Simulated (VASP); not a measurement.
# Neighbours in VPt₃, shell by shell

VPt₃, cubic, space group Pm3̄m (No. 221); a = 3.917 Å. This is the relaxed structure, by PBE in VASP.

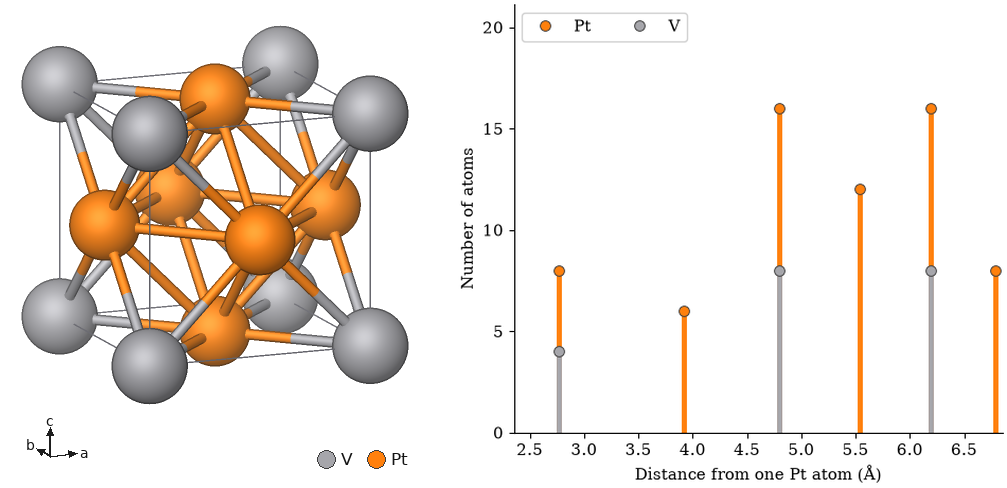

Counting outward from one Pt, the atoms come in shells: 8 Pt at 2.77 Å, 4 V at 2.77 Å, 6 Pt at 3.92 Å and 16 Pt at 4.80 Å. A pair distribution function has its peaks at these distances, each broadened by the atoms' motion. The nearest atoms are Pt themselves.

| distance (Å) | element | atoms |
| --- | --- | --- |
| 2.770 | Pt | 8 |
| 2.770 | V | 4 |
| 3.917 | Pt | 6 |
| 4.798 | Pt | 16 |
| 4.798 | V | 8 |
| 5.540 | Pt | 12 |
| 6.194 | Pt | 16 |
| 6.194 | V | 8 |
| 6.785 | Pt | 8 |

Cost of the run (VASP, cell relaxation, PBE, spin-polarised, VPt3, 4 atoms, k-mesh 6×6×6, cutoff 520 eV): 65 s of wall time on 2 MPI ranks of Intel Xeon 6975P-C (Granite Rapids), shared host.
